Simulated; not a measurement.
C: single-point calculation (part 1 of 2)

C (slab, 39 atoms in the cell), computed with DFT PBE, scalar-relativistic, plane waves, PAW, no spin polarisation.

The structure derives from an entry of the Crystallography Open Database. It belongs to a series of runs on one base structure; here: C vacancy. Figures and captions count atoms from 1; the log counts them from 0 in places.

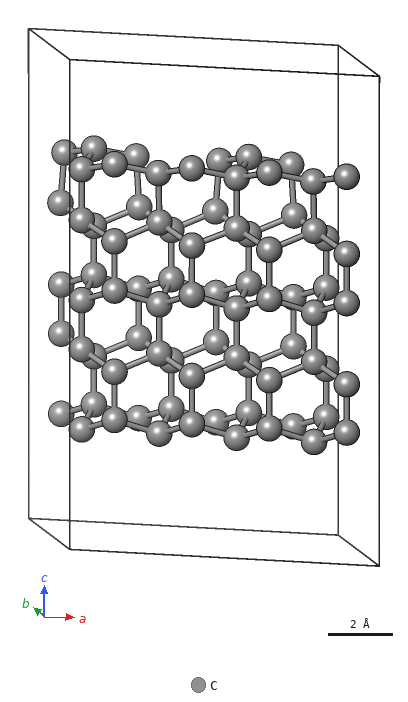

**Figure 1.** The structure (ball-and-stick view of the 2 × 1 repeat of the cell, with the vacuum cut short, seen slightly off an axis).

**Input file**
```yaml
crystal:
  lattice:
    - [5.04419768, 0.0, 0.0]
    - [-2.52209884, 4.36840334, 0.0]
    - [0.0, 0.0, 28.7520250313]
  atoms:
    - { symbol: C, position: [0.1666666665, 0.3333333331, 0.3478015892] }
    - { symbol: C, position: [0.1666666661, 0.8333333326, 0.3478015892] }
    - { symbol: C, position: [0.6666666669, 0.3333333331, 0.3478015892] }
    - { symbol: C, position: [0.6666666665, 0.8333333326, 0.3478015892] }
    - { symbol: C, position: [0.3333333335, 0.1666666665, 0.3657072868] }
    - { symbol: C, position: [0.3333333331, 0.6666666661, 0.3657072868] }
    - { symbol: C, position: [0.8333333339, 0.1666666665, 0.3657072868] }
    - { symbol: C, position: [0.8333333335, 0.6666666661, 0.3657072868] }
    - { symbol: C, position: [0.3333333335, 0.1666666665, 0.4194243702] }
    - { symbol: C, position: [0.3333333331, 0.6666666661, 0.4194243702] }
    - { symbol: C, position: [0.8333333339, 0.1666666665, 0.4194243702] }
    - { symbol: C, position: [0.8333333335, 0.6666666661, 0.4194243702] }
    - { symbol: C, position: [0.1666666665, 0.3333333331, 0.4373300678] }
    - { symbol: C, position: [0.1666666661, 0.8333333326, 0.4373300678] }
    - { symbol: C, position: [0.6666666669, 0.3333333331, 0.4373300678] }
    - { symbol: C, position: [0.6666666665, 0.8333333326, 0.4373300678] }
    - { symbol: C, position: [0.1666666665, 0.3333333331, 0.4920897687] }
    - { symbol: C, position: [0.1667118316, 0.8333559154, 0.492113258] }
    - { symbol: C, position: [0.6666440842, 0.3332881675, 0.492113258] }
    - { symbol: C, position: [0.6666440838, 0.8333559154, 0.492113258] }
    - { symbol: C, position: [0.3335955341, 0.1664044659, 0.5101888978] }
    - { symbol: C, position: [0.3335955337, 0.6671910673, 0.5101888978] }
    - { symbol: C, position: [0.8328089327, 0.1664044659, 0.5101888978] }
    - { symbol: C, position: [0.8333333335, 0.6666666661, 0.5102083861] }
    - { symbol: C, position: [0.3331410544, 0.1668589456, 0.565012757] }
    - { symbol: C, position: [0.3331410539, 0.6662821079, 0.565012757] }
    - { symbol: C, position: [0.8337178921, 0.1668589456, 0.565012757] }
    - { symbol: C, position: [0.8333333335, 0.6666666661, 0.5651359588] }
    - { symbol: C, position: [0.1666666665, 0.3333333331, 0.5814596629] }
    - { symbol: C, position: [0.161120293, 0.8305601461, 0.5834316621] }
    - { symbol: C, position: [0.6694398535, 0.3388797062, 0.5834316621] }
    - { symbol: C, position: [0.6694398531, 0.8305601461, 0.5834316621] }
    - { symbol: C, position: [0.1666666665, 0.3333333331, 0.6380758224] }
    - { symbol: C, position: [0.191089507, 0.8455447531, 0.6393372375] }
    - { symbol: C, position: [0.6544552465, 0.3089104921, 0.6393372375] }
    - { symbol: C, position: [0.654455246, 0.8455447531, 0.6393372375] }
    - { symbol: C, position: [0.3337171486, 0.1662828514, 0.651241497] }
    - { symbol: C, position: [0.3337171481, 0.6674342963, 0.651241497] }
    - { symbol: C, position: [0.8325657037, 0.1662828514, 0.651241497] }
basis:
  ecutwfc: 600.0
  fft_grid_basis: typed
kpoints:
  mp_grid: { grid: [12, 12, 1] }
hamiltonian:
  xc: pbe
  pseudopotentials: { kind: paw }
scf:
  occupations: { method: gaussian, width: 0.1 }
output:
  forces: true
  eigenvalues: true
  band_densities:
    - { e_range: [-2.0, -1.0] }
    - { e_range: [-1.0, -0.5] }
    - { e_range: [-0.5, -0.25] }
    - { e_range: [-0.25, 0.0] }
    - { e_range: [0.0, 0.25] }
    - { e_range: [0.25, 0.5] }
    - { e_range: [0.5, 1.0] }
    - { e_range: [1.0, 1.5] }
  band_residual_tolerance: 1.0e-05
  write_potential: true
  elf: true
  write_density: true
  volumetric_format: npy
efield:
  axis: 3
  dipole_correction: true
  ramp_width: 0.04
checkpoint:
  read: start.run
  write: ck
  compress: false
  write_wavefunctions: false
  write_every: 100000
```

Machine: 4 threads of Arm Neoverse V2, 24 GiB of memory available, shared host.

Launched with:
```bash
dft run input.yaml --threads 4 --pin off --max-ram 8847MiB --backend cpu --events-out ev --progress --plain --runs-dir out
```

**Log**
```
Engine: dft, aarch64-unknown-linux-gnu
Pseudopotentials: kind: paw
Pseudopotential: C, paw, valence charge 4, recommended cutoff 420 eV (normal), C.paw
Functional definition: PBE
  parameter kappa = 0.804
  parameter beta = 0.06672455060314922
  exchange = pbe_x(kappa = kappa, mu = beta*pi^2/3)
  correlation = pbe_c(beta = beta)
Crystal: 39 atoms, lattice volume = 633.553 Å³
Basis set: ecut = 600 eV, 21061 PW (Γ), exchange–correlation on 90×90×480 points (8 copies of the dense FFT grid, shifted against one another)
Bands: 117, of which v1, the nominal top of the filled ones, is band 78 counted from 1 (77 counted from 0)
Symmetry: 6 space group operations
Space group: P3m1 (ITA 156), of the structure as read, at distance tolerance 8.6e-5 Å
k-points: 19 of 144 (time reversal used)
Non-local potential: C, projectors of the file, l = 0: 2, l = 1: 2, l = 2: 1
PAW form: soft (Blöchl's): semilocal exchange-correlation on the pseudo side does not see the compensation charge
PAW one-centre angular grid: C, 110 points (default); XC on 64 Gauss nodes
Initial density: read from a saved state, or passed on in memory by an earlier SCF of this step, an earlier step, the calling program or the single point that the run made first
Stability of the state it starts from, as read at its close in the unpolarized treatment: not read negative (Ritz values of 1 − χ₀K, real part plus size of imaginary part, from 1.1 to 1.3, by its mixing steps under the symmetry group of the SCF that read it)
Initial wavefunctions: pseudopotential atomic-orbital guess
Functional: x = pbe(κ = 0.804, μ = 0.2195149727645171), c = pbe(β = 0.06672455060314922)
iter 1 solved again at ethr=5.38e-7 eV; its pass at ethr=3.10e-3 eV (dr2=8.39e-4 eV) is discarded
SCF iter   1: F=—  HF=-9761.774144 eV  |F-HF|=—  |Δ(HF+E_count)|=         —  Δρ=6.53e-5  dr2=2.94e-4  ethr=5.38e-7  p=0.081 e·Å  D=2.31e-2 V/Å  ΔV_dip=-0.66 eV  dr2_dipole=1.29e-4  V_vac-E_F(+/−)=5.15/5.81 eV  ⟨swp⟩=19.1  Hψ=36303  notcnv=0  defer=40
efield: sawtooth ramp at fractional position 0.9800 (handed on by an earlier solve), width 0.0400; the density the first Hamiltonian is built on has a dipole p = 0.081 e·Å; the dipole correction subtracts the counter field D = 2.31e-2 V/Å, which shifts the + side's vacuum level by -0.66 eV against the − side's; the planar-averaged density in the ramp window peaks in size at 5.5e-8 e/Å³
preconditioner: auto → LDOS  [metal: Δε(μ)=0.010 eV  Ē_g=15.345 eV  σ=0.100 eV  W_gap=0.06  n_scr=108 (ndim 8)  ℏωp=18.4 eV  f_vac=0.588  D(μ)=27.26/eV (n_scr^D=216)  β→1.0]
SCF iter   2: F=—  HF=-9761.774148 eV  |F-HF|=—  |Δ(HF+E_count)|=   3.41e-6  Δρ=3.30e-5  dr2=9.91e-6  ethr=1.88e-7  p=0.081 e·Å  D=2.31e-2 V/Å  ΔV_dip=-0.66 eV  dr2_dipole=1.01e-6  V_vac-E_F(+/−)=5.15/5.81 eV  ⟨swp⟩=1.0  Hψ=2529  notcnv=0  defer=34
SCF iter   3: F=—  HF=-9761.774363 eV  |F-HF|=—  |Δ(HF+E_count)|=   2.15e-4  Δρ=1.52e-5  dr2=3.57e-6  ethr=6.35e-9  p=0.081 e·Å  D=2.31e-2 V/Å  ΔV_dip=-0.67 eV  dr2_dipole=7.71e-7  V_vac-E_F(+/−)=5.15/5.81 eV  ⟨swp⟩=2.5  Hψ=3428  notcnv=0  defer=34
SCF iter   4: F=—  HF=-9761.774364 eV  |F-HF|=—  |Δ(HF+E_count)|=   3.10e-7  Δρ=3.82e-6  dr2=2.84e-7  ethr=2.29e-9  p=0.081 e·Å  D=2.31e-2 V/Å  ΔV_dip=-0.67 eV  dr2_dipole=5.28e-8  V_vac-E_F(+/−)=5.15/5.81 eV  ⟨swp⟩=2.0  Hψ=2571  notcnv=0  defer=34
SCF iter   5: F=-9761.774364 eV  HF=-9761.774364 eV  |F-HF|=3.87e-8  |Δ(HF+E_count)|=   1.70e-7  Δρ=1.93e-6  dr2=9.22e-8  ethr=6.41e-11  p=0.081 e·Å  D=2.31e-2 V/Å  ΔV_dip=-0.67 eV  dr2_dipole=9.08e-9  V_vac-E_F(+/−)=5.15/5.81 eV  ⟨swp⟩=47.6  Hψ=31513  notcnv=0
SCF 1 converged in 5 iterations: F = -9761.774364 eV  dr2 = 9.22e-8
  greatest PAW one-centre occupation: 0.660 electrons in one spin orbital (limit 2), on the C atom at site 38 (counted from 0), in its partial waves of l = 0
```

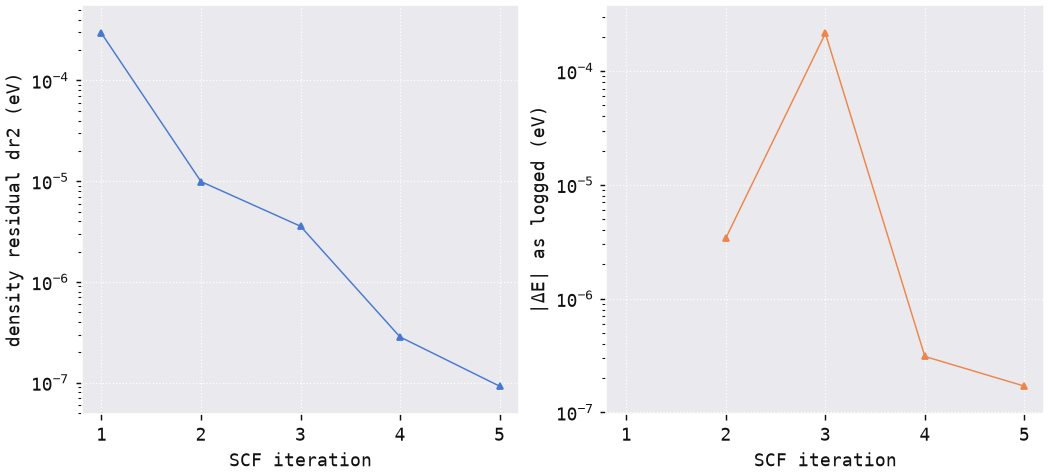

**Figure 2.** Convergence of the self-consistent field: density residual dr2 and size of the energy change against the SCF iteration. The residual falls at every step.

```
WARN: The output density's exchange-correlation potential varies sharply where the density is thin. Do not read a vacuum level from v_tot or v_xc, or from such a field of the output density. On a cell that repeats whose density bears no net charge and no dipole along the vacuum's axis use v_es (v_loc + v_h of the components); under efield.dipole_correction with no amplitude use v_es + v_field, which holds any external_charges[].barrier, or the levels of the report's work_function block, which leave it out; under a non-zero efield.amplitude the vacuum is tilted and has no level; on a cell that repeats and bears such a dipole with no correction it is tilted too, and efield.dipole_correction with no amplitude gives each side of its ramp a level where efield: is served; in a cell that repeats whose density bears a net charge (total_charge, or a fill off its count) it is curved and has none; of a slab under crystal.periodic whose density bears no net charge use v_es, which has a level on each side, short of where the two are joined; of another it falls or rises all the way out and has none; of a slab beside external_charges read slab_vacuum_level instead, which it has where they leave it neutral. The grid or the basis barely resolves most such structure, and the values can differ between equally converged runs; as a rule a tighter scf.convergence.dr2_threshold does not remove it. Where the density itself ripples (under the LDA too) a higher basis.ecutwfc lessens it. The files hold the spikes' plane waves up to the density's cutoff. Files: v_tot_of_output_density and the like, and their columns of v_z.tsv (output.write_potential); v_xc_of_output_density and the like, and their columns of v_comp_z.tsv (output.write_potential_components). Measured: with its Gaussian average of σ = 0.25 Å subtracted twice, the exchange-correlation potential is over 0.1 eV at 7 of the grid points where the equally averaged density (valence and model cores) is under 1e-3 e/Å³, and 0.138 eV at the most among them, at an averaged density of 1.1e-9 e/Å³. The input density's (outcome.potential() and, of a run that writes arrays, v_tot and v_xc) is over 0.1 eV, so measured, at 24 points of its own thin density, 0.188 eV at the most. See output.write_potential in the manual, Limitations
SCF converged after 5 iterations
Free energy (F): -9761.774364 eV
Harris-Foulkes:  -9761.774364 eV  (|F-HF|=3.87e-8)
Internal energy: -9761.638190 eV  (E = F + TS)
E sigma→0 (E₀):  -9761.706277 eV
Entropy (-TS):   -0.136174 eV (-3.492 meV/atom)
Fermi energy:    1.302065 eV
Dipole field:    D = 0.023215 V/Å  (p = 0.081280 e·Å, saw-weighted, corrected)
Work function:   Φ+ = 5.1480 eV   Φ− = 5.8154 eV
Levels:          The Fermi level and band energies are counted from a zero that moves with the ramp; work functions are not
--- Per-component energies (eV) ---
  E_band       = -1240.657992
  E_kinetic    = 3541.779333
  E_local      = -203112.236983  (includes V_loc(G=0)·N_el)
  E_nonlocal   = 1044.263620
  E_hartree    = 99935.045320
  E_xc         = -1879.267272
  E_vxc        = -2330.605942  (∫ρ·V_xc dr)
  E_paw        = -3865.426392  (= ΣΔE_a)
  E_vpaw       = -254.329246  (= ΣTr[D̂ρ^β])
  E_aug_tail   = 0.000050  (compensation charges beyond the density's cutoff)
  E_efield     = 0.000943  (sawtooth field / dipole correction)
  E_vefield    = 0.290236  (∫n·V_field dr)
  E_ewald      = 94574.203191
  E_smearing   = -0.136174  (= −TS)
  E_closure    = -0.000000  (closes the sum)
  Σ components = -9761.774364   (vs F -9761.774364, Δ=0.00e0)
--- Forces (eV/Å), atoms counted from 1 ---
  atom   1  C      0.00000000    -0.00000000     3.21059436
  atom   2  C     -0.01182758    -0.00682866     3.21599700
  atom   3  C      0.00000000     0.01365731     3.21599700
  atom   4  C      0.01182758    -0.00682866     3.21599700
  atom   5  C      0.00234630    -0.00135464    -4.58645230
  atom   6  C     -0.00000000     0.00270927    -4.58645230
  atom   7  C     -0.00234630    -0.00135464    -4.58645230
  atom   8  C     -0.00000000     0.00000000    -4.54922479
  atom   9  C      0.00163492    -0.00094392     1.16823103
  atom  10  C      0.00000000     0.00188785     1.16823103
  atom  11  C     -0.00163492    -0.00094392     1.16823103
  atom  12  C      0.00000000     0.00000000     1.19279570
  atom  13  C     -0.00000000    -0.00000000     0.21111076
  atom  14  C      0.00363774     0.00210025     0.18035350
  atom  15  C     -0.00000000    -0.00420050     0.18035350
  atom  16  C     -0.00363774     0.00210025     0.18035350
  atom  17  C     -0.00000000    -0.00000000    -0.00216820
  atom  18  C      0.00132625     0.00076571    -0.00201206
  atom  19  C     -0.00000000    -0.00153142    -0.00201206
  atom  20  C     -0.00132625     0.00076571    -0.00201206
  atom  21  C     -0.01271992     0.00734385    -0.00653251
  atom  22  C      0.00000000    -0.01468770    -0.00653251
  atom  23  C      0.01271992     0.00734385    -0.00653251
  atom  24  C      0.00000000     0.00000000     0.01515795
  atom  25  C      0.00569608    -0.00328863    -0.00297427
  atom  26  C      0.00000000     0.00657727    -0.00297427
  atom  27  C     -0.00569608    -0.00328863    -0.00297427
  atom  28  C      0.00000000     0.00000000     0.00413308
  atom  29  C     -0.00000000    -0.00000000    -0.00588204
  atom  30  C      0.01470144     0.00848788     0.01040204
  atom  31  C     -0.00000000    -0.01697576     0.01040204
  atom  32  C     -0.01470144     0.00848788     0.01040204
  atom  33  C     -0.00000000    -0.00000000    -0.00590961
  atom  34  C      0.00141677     0.00081797     0.00210113
  atom  35  C     -0.00000000    -0.00163594     0.00210113
  atom  36  C     -0.00141677     0.00081797     0.00210113
  atom  37  C     -0.01341705     0.00774634    -0.00268318
  atom  38  C      0.00000000    -0.01549268    -0.00268318
  atom  39  C      0.01341705     0.00774634    -0.00268318
  max |Σ_I F_I| component: 1.02e-4 eV/Å
```

Cost: the run behind this (39 atoms in its input) needed 2.6 min of wall time on 4 threads of Arm Neoverse V2. The machine was shared with other jobs. The program was a development build.
